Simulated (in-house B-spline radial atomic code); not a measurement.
**Pu²⁶⁺: ionisation energy by several methods**

Aim: the ionisation energy of Pu²⁶⁺ by several methods, each as the difference of two self-consistent energies (Pu²⁶⁺ and the next ion, [Kr] 4d10 4f14 5s2 5p5).

Program: in-house B-spline radial atomic code version 1. Level of theory: scalar-relativistic (X2C), several functionals, spin-polarised; spherical all-electron atom at the radial basis limit. These are calculated values, not measurements, unless marked.

### 1 What is computed

```
element       : plutonium (Z = 94)
charge        : +26
electrons     : 68
configuration : [Xe] 4f14
nucleus       : Fermi, rms radius 5.895 fm
```

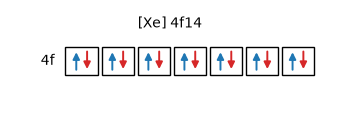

The shells outside the core, filled by Hund's rule for the drawing.

Where spins are not typed, each open shell is filled with up spins first.

### 2 PBE, a GGA

The run's settings:

```ini
Z = 94
electrons = 68.0
configuration = [Xe] 4f14
hamiltonian = x2c
method = pbe,pbe
spin_polarised = True
nucleus = fermi
rms_radius = 5.8948
mass_number = 244
atomic_mass = 244.064204401
speed_of_light = 137.035999084
```

From the run's result record (rounded, not every field):

```text
{
  "status": "converged",
  "scf [iteration, energy, orbital gradient]": [
    [1, -29125.1300207, 5.29],
    [2, -29265.2158859, 2.98],
    [3, -29312.9282146, 0.775],
    [4, -29316.6239953, 0.195],
    [5, -29316.7892902, 0.101],
    [6, -29316.8582918, 0.0074],
    [7, -29316.8584692, 8.08e-05],
    [8, -29316.8584692, 6.06e-06],
    [9, -29316.8584692, 4.02e-08]
  ],
  "energy [hartree]": {"total": -29316.8584692, "kinetic": 36392.6249272, "nuclear": -74425.2318923, "coulomb": 9195.54123393, "xc": -479.792737967},
  "orbitals [hartree, bohr; up spins, the down spins are equal]": [
    ["name", "occ", "eps", "<r>", "<r^2>", "<1/r>", "r_max"],
    ["1s up", 1.0, -4494.6616, 0.012269, 0.00021852, 148.3, 0.0067242],
    ["2s up", 1.0, -867.2752, 0.054432, 0.0035861, 35.615, 0.046497],
    ["2p up", 3.0, -725.94941, 0.051102, 0.0032201, 25.516, 0.03924],
    ["3s up", 1.0, -238.7017, 0.14236, 0.023359, 12.525, 0.13252],
    ["3p up", 3.0, -199.4403, 0.14643, 0.025004, 9.8942, 0.13495],
    ["3d up", 5.0, -163.86424, 0.13435, 0.0211, 8.9125, 0.11074],
    ["4s up", 1.0, -79.091742, 0.30775, 0.10703, 5.28, 0.29433],
    ["4p up", 3.0, -66.097305, 0.33009, 0.12381, 4.3628, 0.31364],
    ["4d up", 5.0, -52.654655, 0.34218, 0.13457, 3.8813, 0.31712],
    ["5s up", 1.0, -34.512567, 0.60641, 0.40975, 2.469, 0.5932],
    ["5p up", 3.0, -29.955544, 0.66003, 0.48655, 2.1168, 0.64613],
    ["4f up", 7.0, -39.003095, 0.33288, 0.12856, 3.5434, 0.27265]
  ],
  "sum_r [bohr^k]": {"-1": 837.2573, "1": 18.79814, "2": 8.276015},
  "ionisation_energy [hartree]": 30.5667023
}
```

Wall time 0.45 s (1 thread, shared host).

The run also solves the next ion with the same method; the record keeps the difference, ionisation_energy.

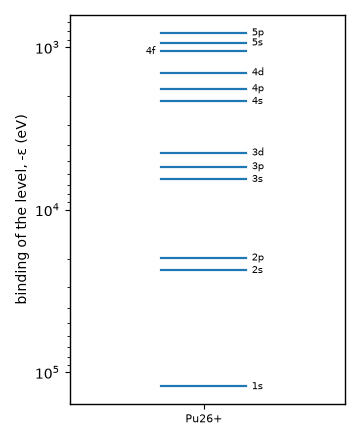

Orbital energies of this run on a logarithmic scale (up spins).

### 3 LDA (PW92)

The settings differ from step 2 so:

```diff
@@ -4,3 +4,3 @@
 hamiltonian = x2c
-method = pbe,pbe
+method = lda,pw
 spin_polarised = True
```

Results of the run:

```text
{
  "status": "converged",
  "iterations": 9,
  "energy [hartree]": {"total": -29299.537746, "kinetic": 36350.1238602, "nuclear": -74381.379113, "coulomb": 9194.01410498, "xc": -462.296598169},
  "orbitals [hartree, bohr; up spins, the down spins are equal]": [
    ["name", "occ", "eps", "<r>"],
    ["1s up", 1.0, -4490.6448, 0.01228],
    ["2s up", 1.0, -866.58423, 0.054473],
    ["2p up", 3.0, -725.81141, 0.051114],
    ["3s up", 1.0, -238.51343, 0.14247],
    ["3p up", 3.0, -199.40668, 0.14649],
    ["3d up", 5.0, -163.87783, 0.13437],
    ["4s up", 1.0, -79.009037, 0.30794],
    ["4p up", 3.0, -66.058357, 0.33027],
    ["4d up", 5.0, -52.645628, 0.3423],
    ["5s up", 1.0, -34.528856, 0.60644],
    ["5p up", 3.0, -29.976964, 0.65989],
    ["4f up", 7.0, -39.016266, 0.33288]
  ],
  "sum_r [bohr^k]": {"-1": 836.6688, "1": 18.80097, "2": 8.278282},
  "ionisation_energy [hartree]": 30.5936432
}
```

Run time: 0.42 s. Hardware: 1 thread, shared host.

### 4 TPSS, a meta-GGA

The settings differ from step 3 so:

```diff
@@ -4,3 +4,3 @@
 hamiltonian = x2c
-method = lda,pw
+method = tpss,tpss
 spin_polarised = True
```

Results of the run:

```text
{
  "status": "converged",
  "iterations": 9,
  "energy [hartree]": {"total": -29315.4242988, "kinetic": 36386.9253264, "nuclear": -74418.6341056, "coulomb": 9194.61931504, "xc": -478.334834617},
  "orbitals [hartree, bohr; up spins, the down spins are equal]": [
    ["name", "occ", "eps", "<r>"],
    ["1s up", 1.0, -4496.7784, 0.012267],
    ["2s up", 1.0, -867.60058, 0.05442],
    ["2p up", 3.0, -726.11675, 0.051096],
    ["3s up", 1.0, -238.85419, 0.14231],
    ["3p up", 3.0, -199.52328, 0.1464],
    ["3d up", 5.0, -163.86384, 0.13437],
    ["4s up", 1.0, -79.19507, 0.30778],
    ["4p up", 3.0, -66.177963, 0.33006],
    ["4d up", 5.0, -52.68415, 0.34223],
    ["5s up", 1.0, -34.529231, 0.60679],
    ["5p up", 3.0, -29.966685, 0.66011],
    ["4f up", 7.0, -38.997832, 0.33295]
  ],
  "sum_r [bohr^k]": {"-1": 837.164, "1": 18.80045, "2": 8.277877},
  "ionisation_energy [hartree]": 30.5736474
}
```

Wall time 0.8 s (1 thread, shared host).

Meta-GGA runs start from a PBE run whose iterations are not counted.

### 5 All methods side by side

| method | rung | total energy (hartree) | ΔSCF (eV) | −ε highest (eV) | ΔSCF less tabulated (eV) |
| --- | --- | --- | --- | --- | --- |
| LDA (PW92) | LDA | -29299.5377 | 832.50 | 815.71 (5p up) | +12.50 |
| PBE | GGA | -29316.8585 | 831.76 | 815.13 (5p up) | +11.76 |
| TPSS | meta-GGA | -29315.4243 | 831.95 | 815.44 (5p up) | +11.95 |

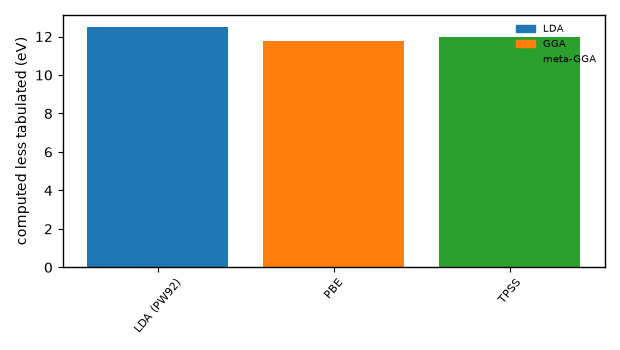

Error of each method against the tabulated value; one colour a rung.

What this shows: Against the tabulated ionisation energy, 820 ± 40 eV (tabulated theoretical; NIST Atomic Spectra Database), the best here is PBE (+11.76 eV) and the worst LDA (PW92) (+12.50 eV, or 1.5 %). Mean absolute error by rung (exchange-only levels left out): LDA 12.50 eV, GGA 11.76 eV, meta-GGA 11.95 eV. The table's own uncertainty is as large as these misses, so the order means little. All methods miss on the same side by much the same amount, which points to something that they share. Relativistic terms that these runs lack, spin-orbit coupling above all, can be far larger than the gaps between close methods, so the nearest may be so by luck. Spin-orbit coupling is left out. Open shells are averaged (over orientations, and over spins where the run is restricted), while tables refer to the lowest levels.

Members of this set that are not shown: 4 used exact exchange with fractional occupations of an open shell, which is unsound here.

What each method cost (CPU seconds, one thread, shared host; runs marked * also made radial tables):

| method | CPU time | miss (eV) |
| --- | --- | --- |
| LDA (PW92) | 0.42 s | +12.50 |
| PBE | 0.45 s | +11.76 |
| TPSS | 0.8 s | +11.95 |
